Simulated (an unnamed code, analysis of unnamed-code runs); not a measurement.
# Charge state 0 of V_Na in Na2WO4 (Fd-3m), part 2 of 2

Aim: the structure, spin and electronic states of V_Na in Na2WO4 (Fd-3m) with charge 0. The model is a cell of 56 host atoms with 1 Na taken out.

unnamed code; plane-wave PAW DFT, PBEsol; relaxation and single points of a defect supercell.

So far: The structure; Geometry, PBEsol.

## 2. Geometry, PBEsol (continued)

Level of this step: plane-wave PAW DFT, PBEsol; relaxation of all atoms of a defect supercell; PAW set soft_1 (unnamed code).

The steps of the relaxation:

```csv
step,energy less that of the first step (eV),largest force component (eV/Å)
1,0.0000,5.0656
2,-1.5478,1.0413
3,-1.7235,0.0711
4,-1.7266,0.0139
5,-1.7267,0.0044
```

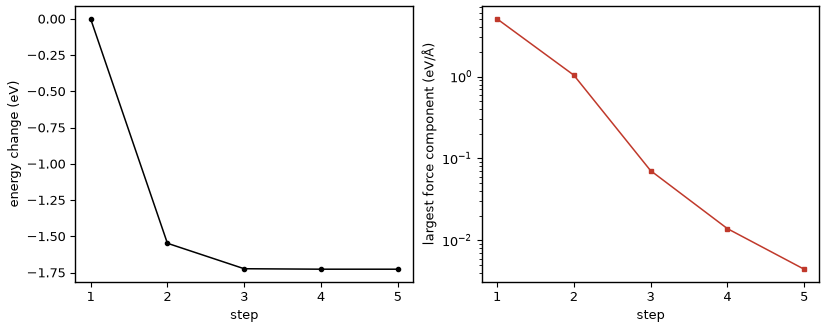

Energy and largest force along the relaxation.

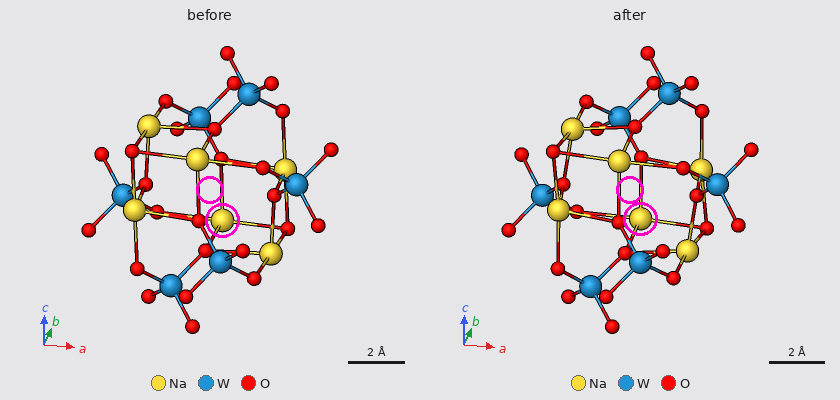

Before and after: the atoms that start within 5 Å of the centre. Na8, which moves most, is ringed if it is among them. A ring with no atom in it marks the empty centre.

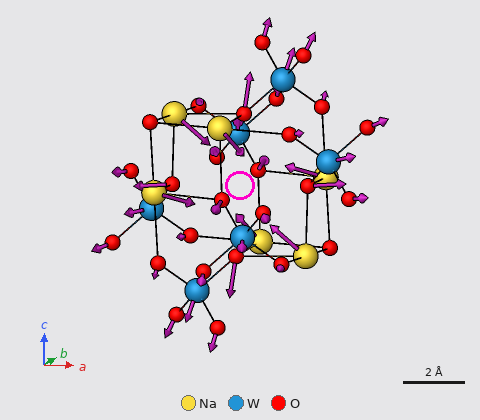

Displacements in the relaxation from the typed sites near the centre, exaggerated, the mean shift taken out; the longest in the cell stands for 0.14 Å. A ring marks the centre wherever it is empty.

The atoms that moved most (Å, from the sites as typed, ahead of the random displacement, the mean shift of all atoms taken out):

```csv
atom,dx,dy,dz,length
Na8,-0.044,-0.093,0.093,0.138
Na7,0.043,0.093,-0.093,0.138
Na3,0.093,0.044,-0.093,0.138
Na14,0.092,0.093,-0.043,0.138
Na1,-0.092,-0.044,0.092,0.138
Na13,-0.092,-0.092,0.044,0.138
O27,-0.015,0.128,0.016,0.129
O42,0.015,-0.127,-0.016,0.129
```

The largest force component ends at 0.0044 eV/Å, within the tolerance of 0.01 eV/Å. The energy fell by 1.73 eV, counted from the randomly displaced start.

The atoms nearest to the centre after the run:

| atom | distance (Å) |
| --- | --- |
| O46 | 2.515 |
| O54 | 2.515 |
| O42 | 2.516 |
| O27 | 2.519 |
| O38 | 2.519 |
| O28 | 2.519 |
| Na3 | 3.086 |
| Na7 | 3.087 |
| Na14 | 3.087 |
| Na8 | 3.093 |
| Na13 | 3.093 |
| Na1 | 3.094 |

## 3. Levels and charges at this geometry

This run also reports how far each state near the gap is spread, and the spin density at the nuclei.

Input file q0_M1.point/input.yaml:

```yaml
crystal:
  checkpoint: "../q0_M1.relax_smeared.run"
  host: checkpoint
basis:
  ecutwfc: 420
  xc_grid: 2
hamiltonian:
  xc: pbesol
  pseudopotentials: { kind: paw, paw: { folder: soft_1 }, xc_functional: pbe }
kpoints:
  mp_grid: { grid: [1, 1, 1] }
magnetization:
  spin_polarized: true
  initial_magnetization: 1
  spin_locking: { lock_magnetization: hard }
scf:
  occupations: { method: fermi_dirac, width: 0.01 }
  max_iter: 60
output:
  forces: true
  eigenvalues: true
  charged_corrections:
    epsilon: 2.86
    static_epsilon: 6.1
    defect_position: [0.875, 0.375, 0.625]
  eigenstates: { localisation: true }
  populations: true
  efg: {}
  band_densities: [{ bands: [v1, v1] }, { bands: [c1, c1] }]
  write_density: true
  write_potential: true
  volumetric_format: npy
  elf: true
checkpoint:
  read: "../q0_M1.relax_smeared.run"
  write: "../q0_M1.point.run"
  compress: false
  write_wavefunctions: false
  write_every: 100000
```

On the command line:

```console
$ dft run input.yaml --threads 4 --pin off --max-ram 7536MiB --backend cpu --events-out ev --progress --plain --runs-dir out
```

Numbers of over 12 decimals in the logs are rounded to 6 here.

Output:

```text
[...]
crystal.checkpoint: the structure is that of <dir>, a `relax` run, at its step 5: its result, under pbesol at a charge of 0 e; 55 atoms read, 0 with a starting moment; crystal.structure_sha256 for this input is
W: output.efg is read without spin–orbit coupling, which moves field gradients at and beside such atoms by some per cent and up to a factor of two; PAW files take it under magnetization.noncollinear and magnetization.spin_orbit
[...]
Crystal: 55 atoms, lattice volume = 755.765 Å³
Basis set: ecut = 420 eV, 14771 PW (Γ), exchange–correlation on 128×128×128 points (8 copies of the dense FFT grid, shifted against one another)
Bands: 275, of which v1, the nominal top of the filled ones, is band 220 counted from 1 (219 counted from 0)
Symmetry: 1 space group operations
[...]
k-points: 1
[...]
Stability of the state it starts from, as read at its close in the collinear treatment: not read negative (Ritz values of 1 − χ₀K, real part plus size of imaginary part, from 1.1 to 1.2, by its mixing steps under no symmetry); [...]
Starting moments: Σ|m| = 1 μB on 55 of 55 sites; this step starts from the density that it was given
[...]
SCF iter   1: F=—  HF=-122180.519012 eV  |F-HF|=—  |Δ(HF+E_count)|=         —  Δρ=7.93e-7 (↑2.87e-7 ↓7.93e-7)  dr2=8.14e-9  dr2_m=7.35e-10  M=1.000 μB ∫|m|=1.225 μB  β_m=0.30  ethr=5.86e-12  ⟨swp⟩=3.0  Hψ=1330  notcnv=0
[...]
SCF iter   2: F=-122180.519012 eV  HF=-122180.519012 eV  |F-HF|=3.41e-9  |Δ(HF+E_count)|=  8.73e-11  Δρ=5.92e-7 (↑2.15e-7 ↓5.92e-7)  dr2=4.90e-9  dr2_m=3.90e-10  M=1.000 μB ∫|m|=1.225 μB  ethr=1.85e-12  ⟨swp⟩=6.0  Hψ=2314  notcnv=0
SCF 1 converged in 2 iterations: F = -122180.519012 eV  dr2 = 4.90e-9
[...]
SCF converged after 2 iterations
[...]
Magnetization: 1.0000 μB (220.0000 up, 219.0000 down)
Absolute magnetization: 1.2253 μB (∫|ρ↑−ρ↓|, with the PAW one-centre terms)
[...]
Per-site moments (μB) at R_I (Å): [(-3.182261854407237e-5, 0.961554), (-2.9902628338796832e-5, 0.983087), (-3.22565700980799e-5, 0.961603), [... 52 left out ...]
Free energy (F): -122180.519012 eV
[...]
Internal energy: -122180.503080 eV  (E = F + TS)
E sigma→0 (E₀):  -122180.511046 eV
Entropy (-TS):   -0.015931 eV (-0.290 meV/atom)
Fermi energy:    4.061704 (↑ 6.526608, ↓ 4.061704) eV
[...]
--- Forces (eV/Å), atoms counted from 1 ---
  atom   1  Na    -0.00048410    -0.00007206    -0.00024816
  atom   2  Na    -0.00041589    -0.00000498     0.00039345
  atom   3  Na    -0.00012295     0.00119645     0.00069766
  [... 3 atoms left out ...]
  atom   7  Na     0.00121987    -0.00077872     0.00067189
  atom   8  Na     0.00008374    -0.00003788    -0.00004223
  [... 5 atoms left out ...]
  atom  14  Na    -0.00009234    -0.00044286    -0.00128853
  [... 12 atoms left out ...]
  atom  27  O     -0.00087053    -0.00013614    -0.00008469
  atom  28  O      0.00215970    -0.00200454     0.00233454
  [... 9 atoms left out ...]
  atom  38  O     -0.00078553    -0.00044890    -0.00118349
  [... 3 atoms left out ...]
  atom  42  O     -0.00037009     0.00043498     0.00093854
  [... 3 atoms left out ...]
  atom  46  O      0.00097975    -0.00101095     0.00111930
  [... 7 atoms left out ...]
  atom  54  O     -0.00133397    -0.00090934    -0.00156488
  [... 1 atom left out ...]
  max |Σ_I F_I| component: 3.65e-5 eV/Å
--- PAW observables at the nuclei: V_zz in 10²¹ V/m², potentials from the cell's mean, atoms counted from 1 ---
  [... 4 lines on atoms farther from the defect left out ...]
  atom   3  Na V_zz =    +0.983250   η = 0.2369   by run symmetry: allowed
            electrostatic potential = -979.654954 V   contact ρ = 5894.991127 e/Å³   contact ρ_s (e/Å³): all electrons -0.007451, valence -0.007333
  [... 6 lines on atoms farther from the defect left out ...]
  atom   7  Na V_zz =    +0.982835   η = 0.2374   by run symmetry: allowed
[...]
atom   8  Na V_zz =    +0.981580   η = 0.2376   by run symmetry: allowed
[...]
atom  14  Na V_zz =    +0.982907   η = 0.2378   by run symmetry: allowed
[...]
atom  27  O  V_zz =    -1.209418   η = 0.2432   by run symmetry: allowed
[...]
atom  28  O  V_zz =    -1.211655   η = 0.2418   by run symmetry: allowed
[...]
atom  38  O  V_zz =    -1.214403   η = 0.2349   by run symmetry: allowed
[...]
atom  42  O  V_zz =    -1.214714   η = 0.2358   by run symmetry: allowed
[...]
atom  46  O  V_zz =    -1.209172   η = 0.2445   by run symmetry: allowed
[...]
atom  54  O  V_zz =    -1.209581   η = 0.2424   by run symmetry: allowed
[...]
--- Band table (eV) ---
[...]
--- Löwdin populations: 55 sites ---
  site symbol       q [e]    m [muB]
     0     Na      8.2648    -0.0009
     1     Na      8.2684    -0.0008
     2     Na      8.2648    -0.0009
  [... 3 atoms left out ...]
     6     Na      8.2648    -0.0009
     7     Na      8.2648    -0.0009
  [... 5 atoms left out ...]
    13     Na      8.2648    -0.0009
  [... 12 atoms left out ...]
    26      O      6.6579     0.0500
    27      O      6.6580     0.0501
  [... 9 atoms left out ...]
    37      O      6.6578     0.0503
  [... 3 atoms left out ...]
    41      O      6.6578     0.0503
  [... 3 atoms left out ...]
    45      O      6.6579     0.0500
  [... 7 atoms left out ...]
    53      O      6.6579     0.0501
  [... 1 atom left out ...]
  spilling = 0.004726 (of n_electrons = 439.000000)
--- Band densities, each state counted as filled ---
  window                                       electrons  max residual (eV)  cut levels
  bands: [v1, v1]                    1.000000 + 1.000000             8.4e-9           1
  bands: [c1, c1]                    1.000000 + 1.000000             6.0e-6           0
```

Wall time 16 s (4 threads of Arm Neoverse V1, shared host); peak memory 1.3 GiB.

States next to the filling edge at the first k-point, on the run's own zero (eigenstates.tsv). The participation number counts the atoms that a state is spread over, of 55; bands count from 0.

| spin | band | energy (eV) | occupation | participation | largest share on | share |
| --- | --- | --- | --- | --- | --- | --- |
| down | 214 | 3.961 | 1.00 | 21.5 | O33 | 0.10 |
| down | 215 | 3.961 | 1.00 | 21.5 | O33 | 0.10 |
| down | 216 | 3.996 | 1.00 | 14.5 | O27 | 0.10 |
| down | 217 | 4.032 | 0.95 | 24.9 | O30 | 0.05 |
| down | 218 | 4.061 | 0.53 | 23.8 | O28 | 0.08 |
| down | 219 | 4.061 | 0.53 | 23.7 | O38 | 0.07 |
| down | 220 | 9.058 | 0.00 | 52.0 | W20 | 0.02 |
| down | 221 | 9.295 | 0.00 | 12.6 | W22 | 0.18 |
| down | 222 | 9.295 | 0.00 | 12.6 | W22 | 0.18 |
| down | 223 | 9.324 | 0.00 | 14.2 | W22 | 0.16 |
| down | 224 | 9.324 | 0.00 | 14.2 | W17 | 0.16 |
| up | 214 | 3.902 | 1.00 | 15.1 | O38 | 0.10 |
| up | 215 | 3.905 | 1.00 | 23.5 | O33 | 0.07 |
| up | 216 | 3.905 | 1.00 | 23.5 | O33 | 0.07 |
| up | 217 | 3.975 | 1.00 | 26.7 | O33 | 0.06 |
| up | 218 | 3.975 | 1.00 | 26.7 | O46 | 0.06 |
| up | 219 | 3.998 | 1.00 | 24.9 | O26 | 0.05 |
| up | 220 | 9.053 | 0.00 | 51.9 | W20 | 0.02 |
| up | 221 | 9.284 | 0.00 | 12.9 | W22 | 0.18 |
| up | 222 | 9.284 | 0.00 | 12.9 | W22 | 0.18 |
| up | 223 | 9.313 | 0.00 | 14.3 | W22 | 0.16 |
| up | 224 | 9.313 | 0.00 | 14.3 | W17 | 0.16 |

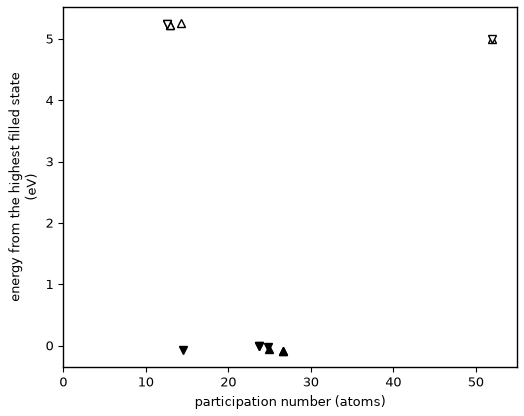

States next to the filling edge at the first k-point: energy against spread. Filled marks are occupied, open marks empty; triangles up and down are the spins.

Löwdin populations of the atoms near the centre, and their excess over far atoms of the same element, which can also hold differences between inequivalent host sites (the log counts sites from 0):

```csv
atom,distance from the centre (Å),electrons,excess
O46,2.51,6.658,-0.065
O54,2.52,6.658,-0.065
O42,2.52,6.658,-0.065
O27,2.52,6.658,-0.065
O38,2.52,6.658,-0.065
O28,2.52,6.658,-0.065
Na3,3.09,8.265,-0.006
Na7,3.09,8.265,-0.006
```

The largest moments in the atoms' spheres: O48 0.04, O34 0.04, O49 0.04, O35 0.04, O32 0.04, O51 0.04 μB.

Isotropic hyperfine couplings from the contact spin densities (Fermi contact term with core polarisation, no dipolar part), the largest:

| atom | isotope | distance from the centre (Å) | contact spin density (e/Å³) | A (MHz) |
| --- | --- | --- | --- | --- |
| W20 | 183W | 3.86 | -0.281 | -7.9 |
| W18 | 183W | 3.86 | -0.281 | -7.9 |
| W21 | 183W | 3.86 | -0.281 | -7.8 |
| W16 | 183W | 3.86 | -0.281 | -7.8 |
| W19 | 183W | 3.86 | -0.280 | -7.8 |
| W23 | 183W | 3.86 | -0.280 | -7.8 |
| W17 | 183W | 5.92 | -0.166 | -4.6 |
| W22 | 183W | 5.91 | -0.165 | -4.6 |
| O34 | 17O | 3.92 | 0.0147 | -1.3 |
| O48 | 17O | 3.92 | 0.0147 | -1.3 |

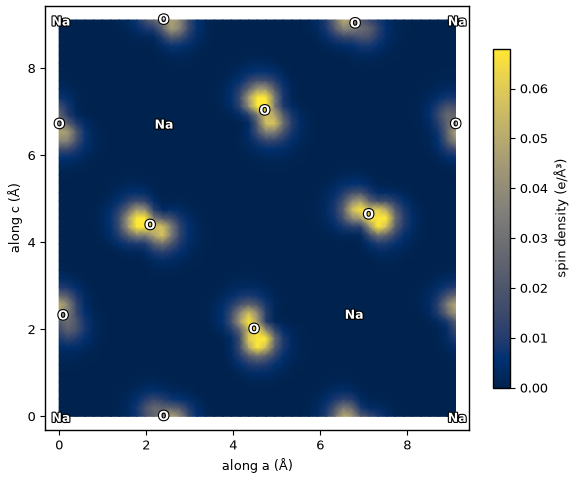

Spin density in the ac plane at fractional y = 0.375, through the centre, with atoms of Na and O within 0.45 Å of it.

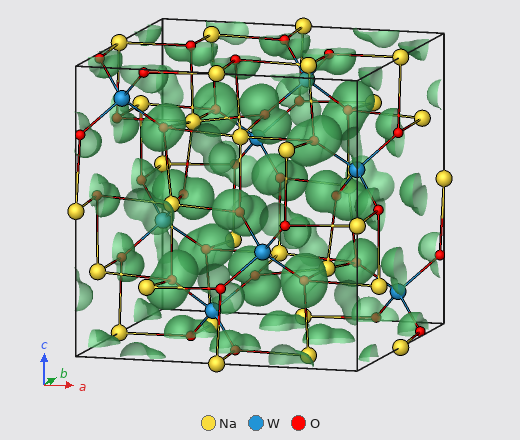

Surface of spin density = 0.0052 e/Å³, which holds about 70 % of the integral of its size.

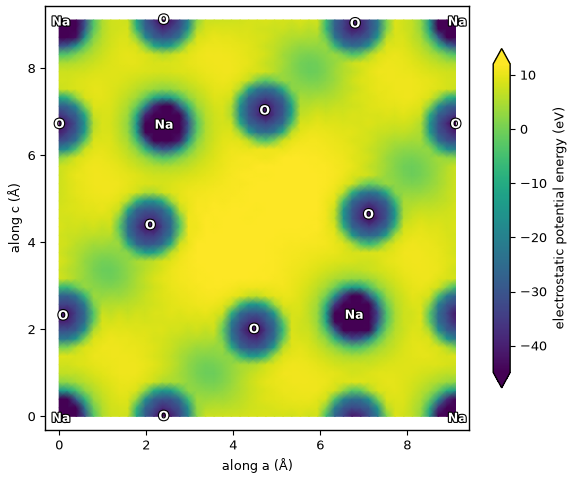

Electrostatic potential energy in the ac plane at fractional y = 0.375, through the centre, with atoms of Na and O within 0.45 Å of it. With pseudopotentials it is smooth inside the atoms' cores, unlike the true potential.

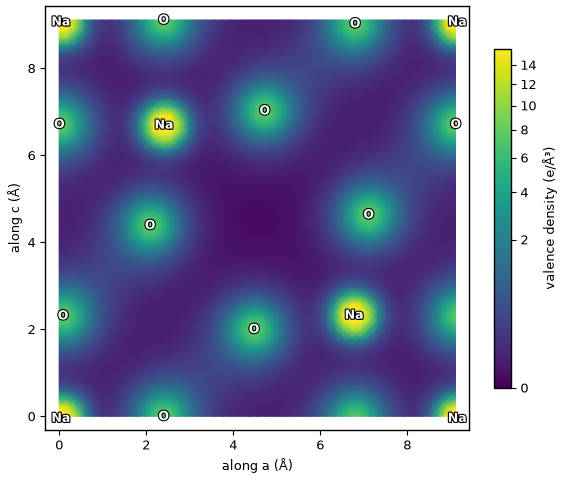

Valence density in the ac plane at fractional y = 0.375, through the centre, with atoms of Na and O within 0.45 Å of it. It is the smooth field of the valence electrons, not physical close to the nuclei. The colour scale is stretched toward low values.

From the caveats of place-levels on the PBEsol run of this state at the zone centre alone, each cut to its opening words:

- charge 0 (1 μB): its only k-point is the zone centre, where a defect's energies can be off by tenths of an eV or more
- charge 0 (1 μB): flagged: stability check not made

## 4. Outcome

```yaml
charge: 0
total_moment: 1.00 μB, locked in the input
energy_gained_in_the_first_finished_relaxation_of_this_state_as_set_up: 1.73 eV, from the randomly displaced start
largest_displacement_from_the_ideal_sites: 0.14 Å
atoms_nearest_to_the_centre: O 2.51, O 2.52, O 2.52, O 2.52, O 2.52, O 2.52 Å
states_at_the_filling_edge: filled in part
largest_moment_in_an_atom_s_sphere: 0.04 μB on O48; 5 others come within a tenth of that
```

In words: At charge 0 the cell relaxes by 1.73 eV from its start (a figure that depends in part on that start) in its first finished relaxation; after the last one (PBEsol) atoms stand up to 0.14 Å from the ideal sites. place-levels (PBEsol) holds charge 0 at 1 μB, and puts (0/−1) at 0.31 eV above the valence top, with a gap of 4.98 eV. The energy fell by 1.727 eV from the randomly displaced start; against the sites as typed, Na8 ends farthest off, by 0.14 Å, once the mean shift is taken out. Under PBEsol at the zone centre alone, some levels at the filling edge are filled in part, under a smearing of 0.01 eV. Limits: sampling at the zone centre alone can move energies of charged and open-shell states by tenths of an eV or more in cells of this size; PBEsol makes the gap too small and tends to spread out bound carriers; spin–orbit coupling, which can matter with heavy atoms, is left out.

[Logs are printed without paths, hosts, clocks, repeated set-up lines and the standing remarks that a program may print on its own settings, such as how far it seeks lower states.]

[Hosts, paths, dates, database ids (printed as entryN), source tags and the programs' standing remarks are cut or masked in the printed files.]

[A defect's name tells the site on which it was built; relaxed atoms can leave that site.]

[For some hosts the program warned that the k-mesh of the response run may be too coarse for force constants and the static dielectric constant; such warnings are not shown here.]
